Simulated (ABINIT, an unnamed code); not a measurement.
# A GW chain in ABINIT: Mg2Ge (Fm-3m)

How does a plane-wave GW calculation on Mg2Ge (Fm-3m) run from the first input to the gap?

Method: PBE and many-body steps on it, plane waves, in ABINIT 10.8.3.

The database entry behind the starting cell differs from later determinations by our own check (0.1 to 0.3 % short, probably kX units), so it need not match the best structure at ambient conditions.

## 1. Set-up

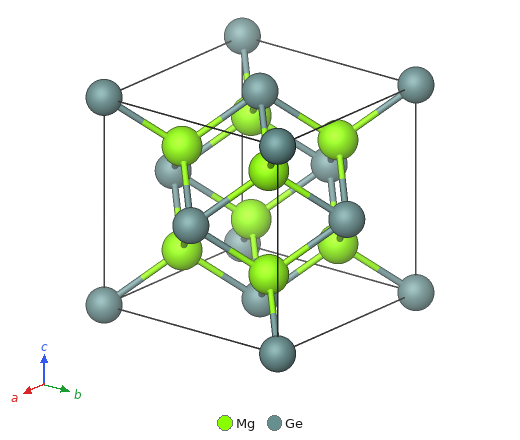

The starting structure, seen from a free direction (magnesium green, germanium teal). This picture shows the conventional cell, with its axes. Some periodic images of atoms are drawn too.

Coordinates:

```cif
data_structure
_symmetry_space_group_name_H-M 'P 1'
_symmetry_Int_Tables_number 1
_cell_length_a 4.5099
_cell_length_b 4.5099
_cell_length_c 4.5099
_cell_angle_alpha 60.000
_cell_angle_beta 60.000
_cell_angle_gamma 60.000
_cell_volume 64.86
loop_
_atom_site_label
_atom_site_type_symbol
_atom_site_fract_x
_atom_site_fract_y
_atom_site_fract_z
_atom_site_occupancy
Mg1 Mg 0.25000 0.25000 0.25000 1
Mg2 Mg 0.75000 0.75000 0.75000 1
Ge3 Ge 0.00000 0.00000 0.00000 1
```

The cell and positions come from the Crystallography Open Database and are kept as given unless a step says otherwise.

## 2. Ground state

This step: ABINIT 10.8.3; DFT, PBE, plane waves, norm-conserving pseudopotentials.

The ground-state density comes first.

run.abi reads:

```
acell 3*1.0 Angstrom
rprim 
  0.000000000000 3.189000000000 3.189000000000
  3.189000000000 0.000000000000 3.189000000000
  3.189000000000 3.189000000000 -0.000000000000
ntypat 2
znucl 12 32
natom 3
typat 1 1 2
xred 
  0.250000000000 0.250000000000 0.250000000000
  0.750000000000 0.750000000000 0.750000000000
  0.000000000000 0.000000000000 0.000000000000
pp_dirpath "pseudos"
pseudos "Mg.upf, Ge.upf"
ecut 56
ngkpt 6 6 6
nshiftk 1
shiftk 0 0 0
kptopt 1
chksymbreak 0
nband 26
occopt 1
tolvrs 1e-10
nstep 60
prtwf 0
optforces 0
optstress 0
indata_prefix "in"
outdata_prefix "out"
tmpdata_prefix "tmp"
```

Command:

```bash
OMP_NUM_THREADS=1 mpirun -n 8 abinit run.abi > log
```

Numbers of over 12 decimals in the logs are rounded to 6 here.

The program printed:

```text
.Version 10.8.3 of ABINIT. v10.8.2 released Aug 2026.

 Symmetries : space group Fm -3 m (#225); Bravais cF (face-center cubic)
================================================================================
 Values of the parameters that define the memory need of the present run
     intxc =       0    ionmov =       0      iscf =       7    lmnmax =       6
     lnmax =       6     mgfft =      60  mpssoang =       3    mqgrid =    3001
     natom =       3  nloc_mem =       1    nspden =       1   nspinor =       1
    nsppol =       1      nsym =      48    n1xccc =    2501    ntypat =       2
    occopt =       1   xclevel =       2
-    mband =          26        mffmem =           1         mkmem =           2
       mpw =        8800          nfft =      216000          nkpt =          16
================================================================================
  Rough estimation (10% accuracy) of disk space for files :
================================================================================

--------------------------------------------------------------------------------
------------- Echo of variables that govern the present computation ------------
--------------------------------------------------------------------------------
 -outvars: echo values of preprocessed input variables --------
            acell      1.8897261259E+00  1.8897261259E+00  1.8897261259E+00 Bohr

      chksymbreak           0
             ecut      5.60000000E+01 Hartree
-          fftalg         312

              ixc     -101130
              kpt      0.00000000E+00  0.00000000E+00  0.00000000E+00
                       1.66666667E-01  0.00000000E+00  0.00000000E+00
                       3.33333333E-01  0.00000000E+00  0.00000000E+00
                       5.00000000E-01  0.00000000E+00  0.00000000E+00
                       1.66666667E-01  1.66666667E-01  0.00000000E+00
                       3.33333333E-01  1.66666667E-01  0.00000000E+00
                       5.00000000E-01  1.66666667E-01  0.00000000E+00
                      -3.33333333E-01  1.66666667E-01  0.00000000E+00
                      -1.66666667E-01  1.66666667E-01  0.00000000E+00
   [... 5 further rows ...]
                      -3.33333333E-01  3.33333333E-01  1.66666667E-01
                      -3.33333333E-01  5.00000000E-01  1.66666667E-01
         kptrlatt        6    0    0      0    6    0      0    0    6
          kptrlen      5.11351618E+01
P           mkmem           2
            natom           3
            nband          26
            ngfft          60      60      60
             nkpt          16
            nstep          60
             nsym          48
           ntypat           2
              occ      2.000000  2.000000  2.000000  2.000000  2.000000  2.000000
                       2.000000  2.000000  2.000000  2.000000  2.000000  2.000000
                       2.000000  2.000000  2.000000  2.000000  2.000000  2.000000
                       2.000000  2.000000  2.000000  0.000000  0.000000  0.000000
                       0.000000  0.000000
        optforces           0
        optstress           0
            prtwf           0
            rprim      0.0000000000E+00  3.1890000000E+00  3.1890000000E+00
[...]
spgroup         225

           tolvrs      1.00000000E-10

             xred      2.5000000000E-01  2.5000000000E-01  2.5000000000E-01
[...]
znucl       12.00000   32.00000

================================================================================

 chkinp: Checking input parameters for consistency.

================================================================================
== DATASET  1 ==================================================================
-   mpi_nproc: 8, omp_nthreads: 1 (-1 if OMP is not activated)

--- !DatasetInfo
iteration_state: {dtset: 1, }
dimensions: {natom: 3, nkpt: 16, mband: 26, nsppol: 1, nspinor: 1, nspden: 1, mpw: 8800, }
cutoff_energies: {ecut:  56.0, pawecutdg:  -1.0, }
electrons: {nelect:   4.20000000E+01, charge:   0.00000000E+00, occopt:   1.00000000E+00, tsmear:   1.00000000E-02, }

 Real(R)+Recip(G) space primitive vectors, cartesian coordinates (Bohr,Bohr^-1):
 R(1)=  0.0000000  6.0263366  6.0263366  G(1)= -0.0829691  0.0829691  0.0829691
 R(2)=  6.0263366  0.0000000  6.0263366  G(2)=  0.0829691 -0.0829691  0.0829691
 R(3)=  6.0263366  6.0263366  0.0000000  G(3)=  0.0829691  0.0829691 -0.0829691
 Unit cell volume ucvol=  4.3771372E+02 bohr^3
 Angles (23,13,12)=  6.00000000E+01  6.00000000E+01  6.00000000E+01 degrees

 getcut: wavevector=  0.0000  0.0000  0.0000  ngfft=  60  60  60
         ecut(hartree)=     56.000   => boxcut(ratio)=   2.08989

--- Pseudopotential description ------------------------------------------------
- Mg Generated using ONCVPSP code by D. R. Hamann
- 12.00000  10.00000  171031                  znucl, zion, pspdat
12 -101130 1 -1 1510                          pspcod,pspxc,lmax,lloc,mmax
     nproj     2     2     0
  pspatm : epsatm=    9.22893308
         --- l  ekb(1:nproj) -->
[...]
pspatm: atomic psp has been read  and splines computed

- Ge Generated using ONCVPSP code by D. R. Hamann
- 32.00000  22.00000  171031                  znucl, zion, pspdat
12 -101130 2 -1 1560                          pspcod,pspxc,lmax,lloc,mmax
     nproj     2     2     2
  pspatm : epsatm=   22.66992952
         --- l  ekb(1:nproj) -->
[...]
pspatm: atomic psp has been read  and splines computed

   1.72736742E+03                                ecore*ucvol(ha*bohr**3)
--------------------------------------------------------------------------------

_setup2: Arith. and geom. avg. npw (full set) are    8762.319    8762.309

================================================================================

--- !BeginCycle
iteration_state: {dtset: 1, }
solver: {iscf: 7, nstep: 60, nline: 4, wfoptalg: 0, }
tolerances: {tolvrs: 1.00E-10, }

     iter   Etot(hartree)      deltaE(h)  residm     vres2
 ETOT  1  -396.34604057274    -3.963E+02 1.095E+00 7.244E+02
 ETOT  2  -398.15824151621    -1.812E+00 6.790E-02 3.170E+03
 ETOT  3  -398.40252668550    -2.443E-01 2.405E-03 7.375E+02
 ETOT  4  -398.46453849185    -6.201E-02 2.542E-03 1.987E+01
 ETOT  5  -398.46673724359    -2.199E-03 1.639E-04 1.036E+00
 ETOT  6  -398.46681082965    -7.359E-05 5.542E-05 1.568E-03
 ETOT  7  -398.46681079152     3.813E-08 1.483E-05 1.677E-03
 ETOT  8  -398.46681091352    -1.220E-07 6.978E-05 1.583E-04
 ETOT  9  -398.46681092772    -1.420E-08 8.669E-06 1.421E-05
 ETOT 10  -398.46681092891    -1.187E-09 1.243E-04 6.470E-08
 ETOT 11  -398.46681092888     3.376E-11 1.203E-05 6.753E-10
 ETOT 12  -398.46681092887     1.762E-12 1.801E-04 3.408E-12

 At SCF step   12       vres2   =  3.41E-12 < tolvrs=  1.00E-10 =>converged.

--- !ResultsGS
iteration_state: {dtset: 1, }
comment   : Summary of ground state results
lattice_vectors:
- [  0.0000000,   6.0263366,   6.0263366, ]
- [  6.0263366,   0.0000000,   6.0263366, ]
- [  6.0263366,   6.0263366,  -0.0000000, ]
lattice_lengths: [   8.52253,    8.52253,    8.52253, ]
lattice_angles: [ 60.000,  60.000,  60.000, ] # degrees, (23, 13, 12)
lattice_volume:   4.3771372E+02
convergence: {deltae:  1.762E-12, res2:  3.408E-12, residm:  1.801E-04, diffor:  0.000E+00, }
etotal    :  -3.98466811E+02
entropy   :   0.00000000E+00
fermie    :   1.82424901E-01
cartesian_stress_tensor: null
pressure_GPa: null
xred      :
- [  2.5000E-01,   2.5000E-01,   2.5000E-01, Mg]
- [  7.5000E-01,   7.5000E-01,   7.5000E-01, Mg]
- [  0.0000E+00,   0.0000E+00,   0.0000E+00, Ge]
cartesian_forces: null
force_length_stats: {min: null, max: null, mean: null, }

 Integrated electronic density in atomic spheres:
 ------------------------------------------------
 Atom  Sphere_radius  Integrated_density
[...]
2        2.00000          8.29504452
    3        2.00000         19.57767698
================================================================================

 ----iterations are completed or convergence reached----

 Mean square residual over all n,k,spin=   43.580E-08; max=  18.006E-05
 reduced coordinates (array xred) for    3 atoms
       0.250000000000      0.250000000000      0.250000000000
       0.750000000000      0.750000000000      0.750000000000
       0.000000000000      0.000000000000      0.000000000000
 rms dE/dt=  0.0000E+00; max dE/dt=  0.0000E+00; dE/dt below (all hartree)
    1       0.000000000000      0.000000000000      0.000000000000
    2       0.000000000000      0.000000000000      0.000000000000
    3       0.000000000000      0.000000000000      0.000000000000

 cartesian coordinates (angstrom) at end:
    1      1.594500     1.594500     1.594500
    2      4.783500     4.783500     4.783500
    3      0.000000     0.000000     0.000000
 length scales=  1.889726125908  1.889726125908  1.889726125908 bohr
              =  1.000000000000  1.000000000000  1.000000000000 angstroms
 prteigrs : about to open file out_EIG
 Fermi (or HOMO) energy (hartree) =   0.18242   Average Vxc (hartree)=  -0.34152
 Eigenvalues (hartree) for nkpt=  16  k points:
 kpt#   1, nband= 26, wtk=  0.00463, kpt=  0.0000  0.0000  0.0000 (reduced coord)
  -5.80048   -3.85741   -3.85741   -3.85741   -2.61608   -2.61597   -1.39517   -1.39517
  -1.39517   -1.39467   -1.39467   -1.39467   -0.68688   -0.68688   -0.68688   -0.68622
  -0.68622   -0.17647    0.18242    0.18242    0.18242    0.22084    0.28571    0.28571
   0.28571    0.40768
 prteigrs : prtvol=0 or 1, do not print more k-points.

--- !EnergyTerms
iteration_state     : {dtset: 1, }
comment             : Components of total free energy in Hartree
kinetic             :  2.01821718366812E+02
hartree             :  1.73734337201377E+02
xc                  : -4.34315208201682E+01
Ewald energy        : -1.68414749635494E+02
psp_core            :  3.94634062563900E+00
local_psp           : -4.57915678571502E+02
non_local_psp       : -1.08207258095538E+02
total_energy        : -3.98466810928874E+02
total_energy_eV     : -1.08428342983899E+04
band_energy         : -6.85278606351401E+01

== END DATASET(S) ==============================================================
================================================================================

 -outvars: echo values of variables after computation  --------
           etotal     -3.9846681093E+02
            nband          26
             nkpt          16
          spgroup         225
 [... the other variables as echoed above ...]

 Calculation completed.
```

It took 24 s on 8 MPI ranks of Arm Neoverse V1, shared host; peak memory 0.93 GiB.

Numbers from this step:

```yaml
total_energy: -10842.8343 eV
gap: 0.1350 eV
k_of_the_valence_top: 0, 0, 0
k_of_the_conduction_bottom: 0.5, 0.5, 0
least_direct_gap: 1.045 eV
```

The gap is indirect, with the least direct gap 0.91 eV higher.

(Continued in part 2 of 3.)

[Paths, hosts, dates, memory and timing lines, banners, echoed tables and standing remarks are left out of the program output.]

[Logs are printed without paths, hosts, clocks, repeated set-up lines and the standing remarks that a program may print on its own settings, such as how far it seeks lower states.]

[Runs of the session that timed out or met a known fault of the program may be left out.]

[Hosts, paths, dates, database ids (printed as entryN), source tags and the programs' standing remarks are cut or masked in the printed files.]

[G0W0 gaps are taken among the corrected bands and points alone; a level outside them can change the order at an edge.]

[Where the unnamed code stands beside ABINIT at settings called matched, ABINIT's density can come from a denser mesh and the files from another edition; pairs whose starting gaps differed by over 0.03 eV were left out, so agreement reads better than it is.]
